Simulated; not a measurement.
# Magnetic state of CoTe2 (Mattagamite) from several starts, part 2 of 2

Aim: find out whether CoTe2 (Mattagamite) carries moments, and which collinear order costs least.

Plane-wave spin-polarised DFT; first run at PBEsol with U = 3.5 eV on Co d; each input names its own settings.

So far, largest site moment (μB): step 2 (start 1: ferro ++) 1.24; step 3 (order 2, typed as antiferro +−) 1.17.

The database entry behind the starting cell is an old determination (1938), so it need not match the best structure at ambient conditions.

**4. Run 3 (antiferro q=(1/2,1/2,0) +−+−)**

Level of this step: PBEsol with U = 3.5 eV on Co d; plane-wave spin-polarised DFT, collinear, default PAW files, self-consistent single point.

Wavevectors q are in fractions of the reciprocal vectors of the first cell as typed.

To compare like with like, the orbital state of the lowest run so far is carried over.

This order needs a doubled cell of 12 atoms.

The input, input.yaml:

```yaml
crystal:
  lattice:
    - [10.602, 0.0, 0.0]
    - [5.301, 6.298, 0.0]
    - [0.0, 0.0, 3.882]
  atoms:
    - { symbol: Co, position: [0.0, 0.0, 0.0], spin: 3.0 }
    - { symbol: Co, position: [0.5, 0.0, 0.0], spin: -3.0 }
    - { symbol: Co, position: [0.0, 0.5, 0.5], spin: 3.0 }
    - { symbol: Co, position: [0.5, 0.5, 0.5], spin: -3.0 }
    - { symbol: Te, position: [0.93, 0.36, 0.0] }
    - { symbol: Te, position: [0.43, 0.36, 0.0] }
    - { symbol: Te, position: [0.71, 0.86, 0.5] }
    - { symbol: Te, position: [0.21, 0.86, 0.5] }
    - { symbol: Te, position: [0.07, 0.64, 0.0] }
    - { symbol: Te, position: [0.57, 0.64, 0.0] }
    - { symbol: Te, position: [0.29, 0.14, 0.5] }
    - { symbol: Te, position: [0.79, 0.14, 0.5] }
magnetization:
  spin_polarized: true
kpoints:
  mp_grid: { grid: [2, 4, 6] }
hamiltonian:
  xc: pbesol
  hubbard:
    occupation_matrices:
      a0_more:
        matrix:
          - [0.933, 0.0, 0.0, -0.0271, 0.0382]
          - [0.0, 0.9032, 0.0288, 0.0, 0.0]
          - [0.0, 0.0288, 0.9356, 0.0, 0.0]
          - [-0.0271, 0.0, 0.0, 0.9341, 0.0256]
          - [0.0382, 0.0, 0.0, 0.0256, 0.9188]
      a0_less:
        matrix:
          - [0.8198, 0.0, 0.0, -0.1406, 0.2153]
          - [0.0, 0.4182, 0.2652, 0.0, 0.0]
          - [0.0, 0.2652, 0.7718, 0.0, 0.0]
          - [-0.1406, 0.0, 0.0, 0.7657, 0.2078]
          - [0.2153, 0.0, 0.0, 0.2078, 0.609]
      a1_more:
        matrix:
          - [0.933, 0.0, 0.0, -0.0271, -0.0382]
          - [0.0, 0.9032, -0.0288, 0.0, 0.0]
          - [0.0, -0.0288, 0.9356, 0.0, 0.0]
          - [-0.0271, 0.0, 0.0, 0.9341, -0.0256]
          - [-0.0382, 0.0, 0.0, -0.0256, 0.9188]
      a1_less:
        matrix:
          - [0.8198, 0.0, 0.0, -0.1406, -0.2153]
          - [0.0, 0.4182, -0.2652, 0.0, 0.0]
          - [0.0, -0.2652, 0.7718, 0.0, 0.0]
          - [-0.1406, 0.0, 0.0, 0.7657, -0.2078]
          - [-0.2153, 0.0, 0.0, -0.2078, 0.609]
    sites:
      - { site: 0, l: d, u_eff: 3.5, starting_ns: [{ spin: up, occupation_matrix: a0_more }, { spin: down, occupation_matrix: a0_less }] }
      - { site: 1, l: d, u_eff: 3.5, starting_ns: [{ spin: up, occupation_matrix: a0_less }, { spin: down, occupation_matrix: a0_more }] }
      - { site: 2, l: d, u_eff: 3.5, starting_ns: [{ spin: up, occupation_matrix: a1_more }, { spin: down, occupation_matrix: a1_less }] }
      - { site: 3, l: d, u_eff: 3.5, starting_ns: [{ spin: up, occupation_matrix: a1_less }, { spin: down, occupation_matrix: a1_more }] }
scf:
  occupations: { method: fermi_dirac, width: 0.1 }
  lower_state_search: "off"
checkpoint:
  write: ground.run
  compress: false
  write_wavefunctions: false
  write_every: 100000
```

Launch:

```
$ dft run input.yaml --threads 8 --pin off --max-ram 15360MiB --backend cpu --events-out ev --progress --plain --runs-dir out
```

Numbers of over 12 decimals in the logs are rounded to 6 here.

What it wrote:

```text
[...]
Crystal: 12 atoms, lattice volume = 259.207 Å³
Basis set: ecut = 420 eV, 5101 PW (Γ)
Bands: 125, of which v1, the nominal top of the filled ones, is band 98 counted from 1 (97 counted from 0)
Symmetry: 4 space group operations
[...]
k-points: 24 of 48
[...]
Starting moments: Σ|m| = 12 μB on 4 of 12 sites
[...]
Free energy (F): -75578.053005 eV
[...]
Internal energy: -75577.849593 eV  (E = F + TS)
E sigma→0 (E₀):  -75577.951299 eV
Entropy (-TS):   -0.203412 eV (-16.951 meV/atom)
Fermi energy:    13.206931 eV
[...]
--- Specified on-site occupations, and those of the state reported ---
  electrons in the specified blocks: 32.0368 specified, 32.0651 found
[...]
Occupation matrices written to <dir>
[key lines of the parts left out:]
SCF converged after 20 iterations
Magnetization: 0.0000 μB (98.0000 up, 98.0000 down)
```

It took 23 s on 8 threads of Intel Xeon at 2.70GHz, shared host; peak memory 2.4 GiB.

Site moment by atom:

```csv
atom,site moment (μB)
Co1,1.25
Co2,-1.25
Co3,1.08
Co4,-1.08
Te5,-0.05
Te6,0.05
Te7,0.02
Te8,-0.02
Te9,-0.05
Te10,0.05
Te11,0.02
Te12,-0.02
```

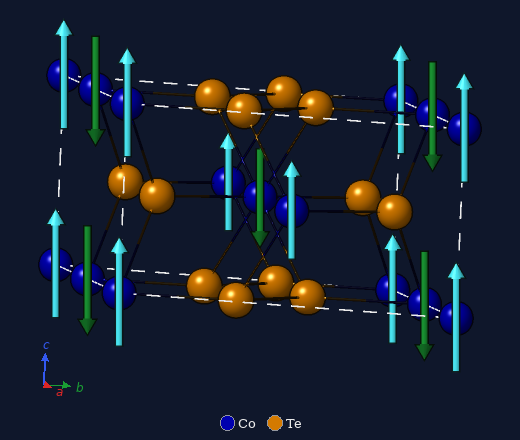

Site moment as arrows, the longest 1.25 μB. Up and down stand for the sign. Arrows give size and sign along the axis of quantisation, drawn up and down the page. The two directions have two colours. Bonds to atoms that aren't drawn are left out. Some periodic images of atoms are drawn too.

The run ends antiferromagnetic, with moments up to 1.25 μB, 35.3 meV an atom above the first run in free energy.

**5. Order 4, typed as antiferro q=(1/2,0,1/2) +−+−**

The density is converged from the given moments; the state reached depends on that start.

To compare like with like, the orbital state of the lowest run so far is carried over.

This order needs a doubled cell of 12 atoms.

This run holds the same structure in another cell (b 8.232 → 6.298 Å, c 3.882 → 6.570 Å, β 90.0 → 36.2°, γ 49.9 → 90.0°).

Changes to input.yaml since step 4:

```diff
@@ -3,4 +3,4 @@
     - [10.602, 0.0, 0.0]
-    - [5.301, 6.298, 0.0]
-    - [0.0, 0.0, 3.882]
+    - [0.0, 6.298, 0.0]
+    - [5.301, 0.0, 3.882]
   atoms:
@@ -10,10 +10,10 @@
     - { symbol: Co, position: [0.5, 0.5, 0.5], spin: -3.0 }
-    - { symbol: Te, position: [0.93, 0.36, 0.0] }
-    - { symbol: Te, position: [0.43, 0.36, 0.0] }
-    - { symbol: Te, position: [0.71, 0.86, 0.5] }
-    - { symbol: Te, position: [0.21, 0.86, 0.5] }
-    - { symbol: Te, position: [0.07, 0.64, 0.0] }
-    - { symbol: Te, position: [0.57, 0.64, 0.0] }
-    - { symbol: Te, position: [0.29, 0.14, 0.5] }
-    - { symbol: Te, position: [0.79, 0.14, 0.5] }
+    - { symbol: Te, position: [0.11, 0.36, 0.0] }
+    - { symbol: Te, position: [0.61, 0.36, 0.0] }
+    - { symbol: Te, position: [0.89, 0.86, 0.5] }
+    - { symbol: Te, position: [0.39, 0.86, 0.5] }
+    - { symbol: Te, position: [0.39, 0.64, 0.0] }
+    - { symbol: Te, position: [0.89, 0.64, 0.0] }
+    - { symbol: Te, position: [0.11, 0.14, 0.5] }
+    - { symbol: Te, position: [0.61, 0.14, 0.5] }
 magnetization:
@@ -21,3 +21,3 @@
 kpoints:
-  mp_grid: { grid: [2, 4, 6] }
+  mp_grid: { grid: [4, 4, 6] }
 hamiltonian:
```

What it wrote:

```text
[...]
Crystal: 12 atoms, lattice volume = 259.207 Å³
Basis set: ecut = 420 eV, 5069 PW (Γ)
Bands: 125, of which v1, the nominal top of the filled ones, is band 98 counted from 1 (97 counted from 0)
Symmetry: 4 space group operations
[...]
k-points: 42 of 96
[...]
Starting moments: Σ|m| = 12 μB on 4 of 12 sites
[...]
Free energy (F): -75578.016062 eV
[...]
Internal energy: -75577.833735 eV  (E = F + TS)
E sigma→0 (E₀):  -75577.924899 eV
Entropy (-TS):   -0.182328 eV (-15.194 meV/atom)
Fermi energy:    13.220160 eV
[...]
--- Specified on-site occupations, and those of the state reported ---
  electrons in the specified blocks: 32.0368 specified, 32.0559 found
[...]
Occupation matrices written to <dir>
[key lines of the parts left out:]
SCF converged after 17 iterations
Magnetization: 0.0000 μB (98.0000 up, 98.0000 down)
```

The job ended after 30 s (8 threads; peak memory 3 GiB).

The run ends antiferromagnetic, with moments up to 1.21 μB, 38.3 meV an atom above the first run in free energy.

**6. Order 5, typed as antiferro q=(0,1/2,0) +−+−**

A self-consistent run from these starting moments shows which magnetic state they lead to.

To compare like with like, the orbital state of the lowest run so far is carried over.

This order needs a doubled cell of 12 atoms.

This run holds the same structure in another cell (a 10.602 → 5.301 Å, b 6.298 → 12.596 Å, c 6.570 → 3.882 Å, β 36.2 → 90.0°).

input.yaml, the sections that differ from step 5:

```yaml
crystal:
  lattice:
    - [5.301, 0.0, 0.0]
    - [0.0, 12.596, 0.0]
    - [0.0, 0.0, 3.882]
  atoms:
    - { symbol: Co, position: [0.0, 0.0, 0.0], spin: 3.0 }
    - { symbol: Co, position: [0.0, 0.5, 0.0], spin: -3.0 }
    - { symbol: Co, position: [0.5, 0.25, 0.5], spin: 3.0 }
    - { symbol: Co, position: [0.5, 0.75, 0.5], spin: -3.0 }
    - { symbol: Te, position: [0.22, 0.18, 0.0] }
    - { symbol: Te, position: [0.22, 0.68, 0.0] }
    - { symbol: Te, position: [0.28, 0.43, 0.5] }
    - { symbol: Te, position: [0.28, 0.93, 0.5] }
    - { symbol: Te, position: [0.78, 0.32, 0.0] }
    - { symbol: Te, position: [0.78, 0.82, 0.0] }
    - { symbol: Te, position: [0.72, 0.07, 0.5] }
    - { symbol: Te, position: [0.72, 0.57, 0.5] }
kpoints:
  mp_grid: { grid: [4, 2, 6] }
# magnetization, hamiltonian, scf, checkpoint: as in step 5
```

What it wrote:

```text
[...]
Crystal: 12 atoms, lattice volume = 259.207 Å³
Basis set: ecut = 420 eV, 5087 PW (Γ)
Bands: 125, of which v1, the nominal top of the filled ones, is band 98 counted from 1 (97 counted from 0)
Symmetry: 4 space group operations
[...]
k-points: 24 of 48 (time reversal used)
[...]
Starting moments: Σ|m| = 12 μB on 4 of 12 sites
[...]
Free energy (F): -75578.113264 eV
[...]
Internal energy: -75577.920093 eV  (E = F + TS)
E sigma→0 (E₀):  -75578.016678 eV
Entropy (-TS):   -0.193171 eV (-16.098 meV/atom)
Fermi energy:    13.203502 eV
[...]
--- Specified on-site occupations, and those of the state reported ---
  electrons in the specified blocks: 32.0368 specified, 32.0656 found
[...]
Occupation matrices written to <dir>
[key lines of the parts left out:]
SCF converged after 16 iterations
Magnetization: 0.0000 μB (98.0000 up, 98.0000 down)
```

Wall time 22 s (8 threads); peak memory 2.2 GiB; 2.5 min of CPU time.

The run ends antiferromagnetic, with moments up to 1.19 μB, 30.2 meV an atom above the first run in free energy.

**7. Run 6 (antiferro q=(0,1/2,1/2) +−+−)**

To compare like with like, the orbital state of the lowest run so far is carried over.

This order needs a doubled cell of 12 atoms.

This run holds the same structure in another cell (c 3.882 → 7.398 Å, α 90.0 → 31.6°).

Changes to input.yaml since step 6:

```diff
@@ -4,3 +4,3 @@
     - [0.0, 12.596, 0.0]
-    - [0.0, 0.0, 3.882]
+    - [0.0, 6.298, 3.882]
   atoms:
@@ -8,12 +8,12 @@
     - { symbol: Co, position: [0.0, 0.5, 0.0], spin: -3.0 }
-    - { symbol: Co, position: [0.5, 0.25, 0.5], spin: 3.0 }
-    - { symbol: Co, position: [0.5, 0.75, 0.5], spin: -3.0 }
+    - { symbol: Co, position: [0.5, 0.0, 0.5], spin: 3.0 }
+    - { symbol: Co, position: [0.5, 0.5, 0.5], spin: -3.0 }
     - { symbol: Te, position: [0.22, 0.18, 0.0] }
     - { symbol: Te, position: [0.22, 0.68, 0.0] }
-    - { symbol: Te, position: [0.28, 0.43, 0.5] }
-    - { symbol: Te, position: [0.28, 0.93, 0.5] }
+    - { symbol: Te, position: [0.28, 0.18, 0.5] }
+    - { symbol: Te, position: [0.28, 0.68, 0.5] }
     - { symbol: Te, position: [0.78, 0.32, 0.0] }
     - { symbol: Te, position: [0.78, 0.82, 0.0] }
-    - { symbol: Te, position: [0.72, 0.07, 0.5] }
-    - { symbol: Te, position: [0.72, 0.57, 0.5] }
+    - { symbol: Te, position: [0.72, 0.82, 0.5] }
+    - { symbol: Te, position: [0.72, 0.32, 0.5] }
 magnetization:
@@ -21,3 +21,3 @@
 kpoints:
-  mp_grid: { grid: [4, 2, 6] }
+  mp_grid: { grid: [4, 4, 6] }
 hamiltonian:
```

What it wrote:

```text
[...]
Crystal: 12 atoms, lattice volume = 259.207 Å³
Basis set: ecut = 420 eV, 5073 PW (Γ)
Bands: 125, of which v1, the nominal top of the filled ones, is band 98 counted from 1 (97 counted from 0)
Symmetry: 4 space group operations
[...]
k-points: 42 of 96
[...]
Starting moments: Σ|m| = 12 μB on 4 of 12 sites
[...]
Free energy (F): -75577.991876 eV
[...]
Internal energy: -75577.817828 eV  (E = F + TS)
E sigma→0 (E₀):  -75577.904852 eV
Entropy (-TS):   -0.174048 eV (-14.504 meV/atom)
Fermi energy:    13.209397 eV
[...]
--- Specified on-site occupations, and those of the state reported ---
  electrons in the specified blocks: 32.0368 specified, 32.0607 found
[...]
Occupation matrices written to <dir>
[key lines of the parts left out:]
SCF converged after 17 iterations
Magnetization: 0.0000 μB (98.0000 up, 98.0000 down)
```

It took 32 s on 8 threads; peak memory 3 GiB; 3.6 min of CPU time.

The run ends antiferromagnetic, with moments up to 1.19 μB, 40.3 meV an atom above the first run in free energy.

**8. Ranking**

Lowest of the starts tried; no proof of the ground state. Ranking, by row:

```csv
typed order,final state,order kept,energy over the lowest (meV an atom),energy (meV a magnetic atom),largest moment (μB),net moment (μB a cell),atoms
ferro ++,ferromagnetic,yes,0,0,1.243,2.014,6
"antiferro q=(0,1/2,0) +-+-",antiferromagnetic,yes,30.23,90.69,1.189,0,12
"antiferro q=(1/2,1/2,0) +-+-",antiferromagnetic,yes,35.25,105.8,1.248,0,12
"antiferro q=(1/2,0,1/2) +-+-",antiferromagnetic,yes,38.33,115,1.214,0,12
"antiferro q=(0,1/2,1/2) +-+-",antiferromagnetic,yes,40.35,121,1.186,0,12
antiferro +-,antiferromagnetic,yes,42.24,126.7,1.172,0,6
```

**9. Against a Heisenberg model**

Couplings from a run on the lowest state (constrained moments), the nearest shells, then any above a tenth of the largest J:

```csv
pair,distance (Å),mean J (meV),range within the shell (meV)
Co–Co,3.88,6.60,0
Co–Co,4.55,5.95,0
Co–Co,5.30,0.462,0
Co–Co,6.30,0.660,0
Co–Co,6.57,2.00,0
Co–Co,7.13,0.304,0
Co–Co,7.40,1.42,0
Co–Co,7.76,2.73,0
Co–Co,8.23,1.04,2.0
```

With E = −Σ J e·e over ordered pairs, summed pair by pair out to 11.41 Å, the orders cost (meV a magnetic atom):

```csv
typed order,self-consistent,from the couplings
ferro ++,0.0,0.0
"antiferro q=(0,1/2,0) +-+-",90.7,77.0
"antiferro q=(1/2,1/2,0) +-+-",105.8,84.0
"antiferro q=(1/2,0,1/2) +-+-",115.0,99.5
"antiferro q=(0,1/2,1/2) +-+-",121.0,105.8
antiferro +-,126.7,104.4
```

**10. Summary of results**

| Property | Result |
| --- | --- |
| lowest state found | ferromagnetic (typed ferro ++) |
| largest site moment in that state | 1.24 μB |
| net moment a cell in that state | 2.01 μB |
| next state | antiferromagnetic, 90.7 meV a magnetic atom higher |

**Reading.** Of the runs that finished, the ferromagnetic state from the start «ferro ++» lies lowest, with moments up to 1.24 μB, 91 meV a magnetic atom below the next, an antiferromagnetic state. The couplings rank the orders otherwise than the self-consistent runs; why was not tested.

**Limits.** The k meshes of the cells are not all equivalent, which blurs small differences. Only free energies at a smearing of 0.1 eV are compared; with states at the Fermi level the differences shift at zero width. Only 6 distinct collinear end states were compared; further patterns, canted and longer-period orders are not in the ranking. The cell is a database entry; whether it is the phase that this substance takes at low temperature was not checked, so the results belong to this structure alone. This state has no gap, for one spin at least. Whether the real crystal is a metal was not checked: correlation or a distortion that this level or cell lacks can open a gap in such compounds, and a U can create order in a metal.

[Logs and program files are shortened in this print: banners, set-up blocks, solver, clock and traceback lines can be left out without a mark of their own.]

[Logs are printed without paths, hosts, clocks, repeated set-up lines and the standing remarks that a program may print on its own settings, such as how far it seeks lower states.]

[Hosts, paths, dates, database ids (printed as entryN), source tags and the programs' standing remarks are cut or masked in the printed files.]

[Where a cell is said to come from a database of computed structures, the database is the Materials Project.]
